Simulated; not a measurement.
# AlInSb2: a normal mode against strain

Aim: map the energy of AlInSb2 (P-4m2, No. 115; 4 atoms in the cell) over two coordinates, and find its wells, ridges and stiffness.

Computed with an electronic-structure code (DFT PBEsol, scalar-relativistic, plane waves, PAW, unless a step's input says otherwise).

## (1) The system as given

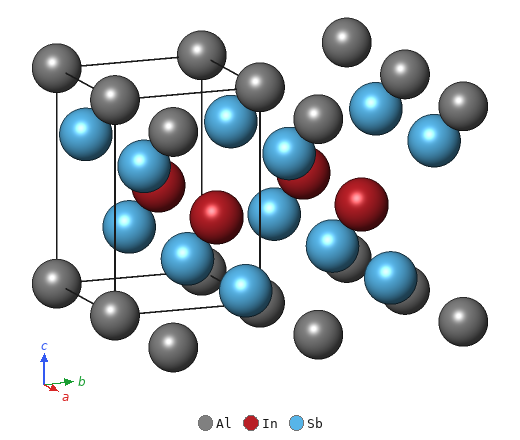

The starting structure, seen slightly off an axis (aluminium grey, indium red, antimony blue). 2×2×1 cells are drawn. Atoms on the faces are drawn again on the opposite ones.

Coordinates:

```
CELL_PARAMETERS angstrom
4.47755 0.00000 0.00000
0.00000 4.47755 0.00000
0.00000 0.00000 6.33070
ATOMIC_POSITIONS crystal
Al 0.00000 0.00000 0.00000
In 0.50000 0.50000 0.50000
Sb 0.00000 0.50000 0.23349
Sb 0.50000 0.00000 0.76651
```

It goes back to an entry of the Materials Project, which need not be the stable form.

It is the result of an earlier relaxation at this level (volume 31.73 Å³/atom; gap on the mesh: 0.49 eV).

## (2) Setting up the map

The energy is mapped over a normal mode and a strain (zone-centre modes of the cell shown) (x along [1 0 0], y along [0 1 0], z along [0 0 1] of the conventional cell).

The axes are (1) amplitude of mode 4 (47 cm⁻¹), largest displacement in the unstrained cell: 7 values from −0.39 Å; (2) strain +e along z and -e/2 along x and y: 7 values from −7.00 %.

Nothing else is relaxed (the pattern is fixed in fractional coordinates). Energies count from the relaxed high-symmetry cell. Points are written as (first, second).

The modes come from a phonon run on the reference cell, made beforehand.

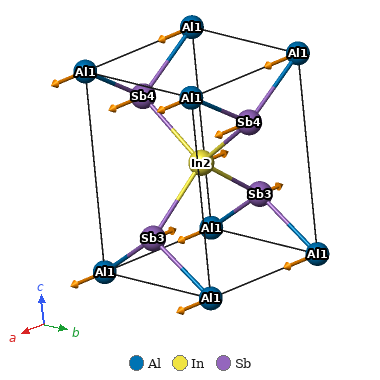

The reference structure; orange arrows give the pattern of the mode.

Displacement patterns for an amplitude of 1 (Å):

```
atom      x1     y1     z1
 Al1   1.000  0.000  0.000
 In2  -0.693  0.000  0.000
 Sb3  -0.552  0.000  0.000
 Sb4   0.984  0.000  0.000
```

Of the runs on the grid, 7 are shown in the steps below; the others differ only in the two coordinates.

## (3) Grid point (−0.39 Å, 2.33 %)

File input.yaml:

```yaml
crystal:
  lattice:
    - [4.4253856096, 0.0, 0.0]
    - [0.0, 4.4253856096, 0.0]
    - [0.0, 0.0, 6.47821019]
  atoms:
    - { symbol: Al, position: [-0.0873245597, 0.0, 0.0] }
    - { symbol: In, position: [0.5605442939, 0.5, 0.5] }
    - { symbol: Sb, position: [0.0481987071, 0.5, 0.2334933427] }
    - { symbol: Sb, position: [0.4140596391, 0.0, 0.7665066573] }
basis:
  ecutwfc: 420
kpoints:
  mp_grid: { grid: [8, 8, 6] }
hamiltonian:
  xc: pbesol
scf:
  occupations: { method: gaussian, width: 0.05 }
output:
  forces: true
  stress: true
  eigenvalues: true
```

Command:

```sh
$ dft run input.yaml --threads 1 --pin off --max-ram 2048MiB --backend cpu --events-out ev --progress --plain --runs-dir out
```

The program printed, shortened:

```text
Warning: RAYON_NUM_THREADS=1 ignored (pool sized by the plan → 1); use --threads N
[...]
Pseudopotentials: kind: paw
Pseudopotential: Al, paw, valence charge 3, recommended cutoff 420 eV (normal), Al.paw
Pseudopotential: In, paw, valence charge 13, recommended cutoff 420 eV (normal), In.paw
Pseudopotential: Sb, paw, valence charge 15, recommended cutoff 420 eV (normal), Sb.paw
Functional definition: PBEsol
[...]
Crystal: 4 atoms, lattice volume = 126.870 Å³
Basis set: ecut = 420 eV, 2477 PW (Γ), exchange–correlation on 60×60×90 points (8 copies of the dense FFT grid, shifted against one another)
Bands: 28, of which v1, the nominal top of the filled ones, is band 23 counted from 1 (22 counted from 0)
Symmetry: 2 space group operations
Space group: Pm (ITA 6), of the structure as read, at distance tolerance 5.0e-5 Å
k-points: 130 of 384 (time reversal used)
[...]
SCF iter   1: F=—  HF=-18866.300351 eV  |F-HF|=—  |Δ(HF+E_count)|=         —  Δρ=2.88e-3  dr2=1.46e-2  ethr=1.77e-3  ⟨swp⟩=7.2  Hψ=17319  notcnv=0
[...]
SCF iter   7: F=-18866.292629 eV  HF=-18866.292629 eV  |F-HF|=2.54e-8  |Δ(HF+E_count)|=   2.77e-7  Δρ=5.97e-6  dr2=4.56e-8  ethr=2.17e-10  ⟨swp⟩=10.0  Hψ=18095  notcnv=0
[...]
SCF converged after 7 iterations
Free energy (F): -18866.292629 eV
[...]
E sigma→0 (E₀):  -18866.292620 eV
Entropy (-TS):   -0.000018 eV (-0.004 meV/atom)
Fermi energy:    7.022893 eV
[...]
--- Forces (eV/Å), atoms counted from 1 ---
  atom   1  Al     0.18546901     0.00000000     0.34874415
  atom   2  In    -0.37257989     0.00000000     0.47744055
  atom   3  Sb    -0.33559214     0.00000000    -0.42268015
  atom   4  Sb     0.52270027     0.00000000    -0.40350471
[...]
--- Stress (GPa, compression-positive) ---
       -0.063284       0.000000      -0.469653
        0.000000      -1.371926       0.000000
       -0.469652       0.000000      -1.634670
  P = ⅓ Tr σ = -1.0233 GPa (-10.233 kbar)
--- Band table (eV; the first three rows and the last of 130) ---
  k-point 0: bands = ["-21.7382", "-21.7114", "-21.7033", "-21.6802", "-21.6776", "-21.6770", "-21.6739", "-21.6712", "-21.6638", "-21.6566", "-7.7856", "-7.7415", "-7.7122", "-7.6829", "-7.6758", "-3.9915", "-2.1168", "0.9028", "4.5236", "4.6313", "6.1333", "6.5362", "6.9482", "7.0964", [...]
[...]
```

It took 22 s on 1 thread of Intel Xeon 6975P-C (Granite Rapids), shared host; peak memory 0.63 GiB.

That is 198 meV from the zero.

## (4) The run at (−0.39 Å, −7.00 %)

Edit input.yaml of step 3 so:

```diff
@@ -2,5 +2,5 @@
   lattice:
-    - [4.4253856096, 0.0, 0.0]
-    - [0.0, 4.4253856096, 0.0]
-    - [0.0, 0.0, 6.47821019]
+    - [4.6342632731, 0.0, 0.0]
+    - [0.0, 4.6342632731, 0.0]
+    - [0.0, 0.0, 5.8875554351]
   atoms:
@@ -22 +22,5 @@
   eigenvalues: true
+  write_density: true
+  write_potential: true
+  elf: true
+  volumetric_format: npy
```

Command:

```sh
$ dft run input.yaml --threads 1 --pin off --max-ram 2048MiB --backend cpu --events-out ev --progress --plain --runs-dir out
```

The program printed, shortened:

```text
Warning: RAYON_NUM_THREADS=1 ignored (pool sized by the plan → 1); use --threads N
[...]
[... 5 set-up lines as earlier in the session ...]
[...]
Crystal: 4 atoms, lattice volume = 126.443 Å³
Basis set: ecut = 420 eV, 2491 PW (Γ), exchange–correlation on 64×64×80 points (8 copies of the dense FFT grid, shifted against one another)
Bands: 28, of which v1, the nominal top of the filled ones, is band 23 counted from 1 (22 counted from 0)
[... 2 set-up lines as earlier in the session ...]
k-points: 130 of 384 (time reversal used)
[...]
SCF iter   1: F=—  HF=-18866.208267 eV  |F-HF|=—  |Δ(HF+E_count)|=         —  Δρ=2.97e-3  dr2=1.56e-2  ethr=1.77e-3  ⟨swp⟩=7.3  Hψ=17356  notcnv=0
[...]
SCF iter   7: F=-18866.199923 eV  HF=-18866.199923 eV  |F-HF|=1.53e-8  |Δ(HF+E_count)|=   6.98e-8  Δρ=4.98e-6  dr2=3.39e-8  ethr=2.17e-10  ⟨swp⟩=12.3  Hψ=27773  notcnv=0
[...]
SCF converged after 7 iterations
Free energy (F): -18866.199923 eV
[...]
E sigma→0 (E₀):  -18866.199922 eV
Entropy (-TS):   -0.000003 eV (-0.001 meV/atom)
Fermi energy:    6.957421 eV
[...]
--- Forces (eV/Å), atoms counted from 1 ---
  atom   1  Al     0.16362629     0.00000000     0.36185166
  atom   2  In    -0.38940139     0.00000000     0.53191113
  atom   3  Sb    -0.35933237     0.00000000    -0.55238472
  atom   4  Sb     0.58511999     0.00000000    -0.34139084
[...]
--- Stress (GPa, compression-positive) ---
       -1.253623       0.000000      -0.782517
        0.000000      -3.009826       0.000000
       -0.782517       0.000000       0.895851
  P = ⅓ Tr σ = -1.1225 GPa (-11.225 kbar)
--- Band table (eV; the first three rows and the last of 130) ---
[... band rows left out ...]
[...]
```

Wall time 25 s (1 thread of Intel Xeon 6975P-C (Granite Rapids), shared host); peak memory 0.61 GiB.

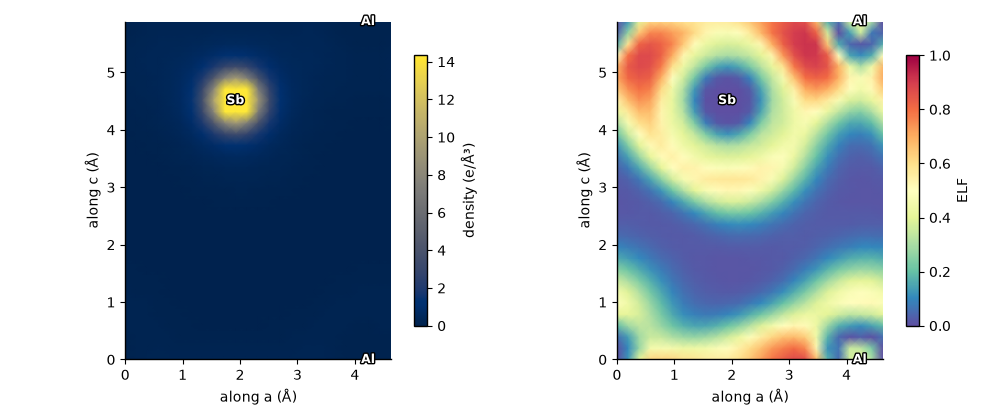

Density (left) and ELF (right) in a lattice plane of the grid's cell (edges 4.63 and 5.89 Å, at 0.000 of the third edge), which holds Al and Sb. Only atoms in the plane are labelled; the density scale stops at 14.34 e/Å³. Both are smooth fields of the valence electrons: close to the nuclei they are not physical.

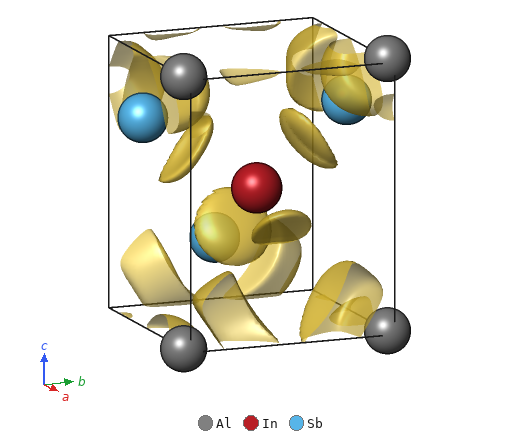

Surface of ELF = 0.60, drawn in one cell.

Maxima of ELF outside the ion cores: 0.92 on the Al–Sb line, 1.0 Å from Al; 0.66 beside Sb, off the lines to its neighbours, 1.3 Å from Sb; 0.66 on the Sb–In line, 1.4 Å from Sb.

Energy on the map's scale: 291 meV.

## (5) The run at (−0.39 Å, 7.00 %)

Edit input.yaml of step 4 so:

```diff
@@ -2,5 +2,5 @@
   lattice:
-    - [4.6342632731, 0.0, 0.0]
-    - [0.0, 4.6342632731, 0.0]
-    - [0.0, 0.0, 5.8875554351]
+    - [4.3208348391, 0.0, 0.0]
+    - [0.0, 4.3208348391, 0.0]
+    - [0.0, 0.0, 6.7738541027]
   atoms:
@@ -22,5 +22 @@
   eigenvalues: true
-  write_density: true
-  write_potential: true
-  elf: true
-  volumetric_format: npy
```

Command:

```sh
$ dft run input.yaml --threads 1 --pin off --max-ram 2048MiB --backend cpu --events-out ev --progress --plain --runs-dir out
```

The program printed, shortened:

```text
Warning: RAYON_NUM_THREADS=1 ignored (pool sized by the plan → 1); use --threads N
[...]
[... 5 set-up lines as earlier in the session ...]
[...]
Crystal: 4 atoms, lattice volume = 126.465 Å³
Basis set: ecut = 420 eV, 2503 PW (Γ), exchange–correlation on 60×60×96 points (8 copies of the dense FFT grid, shifted against one another)
Bands: 28, of which v1, the nominal top of the filled ones, is band 23 counted from 1 (22 counted from 0)
[... 2 set-up lines as earlier in the session ...]
k-points: 130 of 384 (time reversal used)
[...]
SCF iter   1: F=—  HF=-18866.220073 eV  |F-HF|=—  |Δ(HF+E_count)|=         —  Δρ=2.90e-3  dr2=1.26e-2  ethr=1.77e-3  ⟨swp⟩=7.3  Hψ=17300  notcnv=0
[...]
SCF iter   8: F=-18866.212793 eV  HF=-18866.212793 eV  |F-HF|=1.32e-8  |Δ(HF+E_count)|=   9.23e-8  Δρ=3.42e-6  dr2=3.90e-8  ethr=2.17e-10  ⟨swp⟩=8.3  Hψ=18040  notcnv=0
[...]
SCF converged after 8 iterations
Free energy (F): -18866.212793 eV
[...]
E sigma→0 (E₀):  -18866.212606 eV
Entropy (-TS):   -0.000373 eV (-0.093 meV/atom)
Fermi energy:    7.056733 eV
[...]
--- Forces (eV/Å), atoms counted from 1 ---
  atom   1  Al     0.17429315     0.00000000     0.32771254
  atom   2  In    -0.34001013     0.00000000     0.43555568
  atom   3  Sb    -0.31425320     0.00000000    -0.38662210
  atom   4  Sb     0.47997642     0.00000000    -0.37665476
[...]
--- Stress (GPa, compression-positive) ---
        0.897571       0.000000      -0.353388
        0.000000      -0.288638       0.000000
       -0.353387       0.000000      -3.389473
  P = ⅓ Tr σ = -0.9268 GPa (-9.268 kbar)
--- Band table (eV; the first three rows and the last of 130) ---
[... band rows left out ...]
[...]
```

Wall time 20 s (1 thread of Intel Xeon 6975P-C (Granite Rapids), shared host); peak memory 0.63 GiB.

That is 278 meV from the zero.

(Part 1 of 2 ends here.)
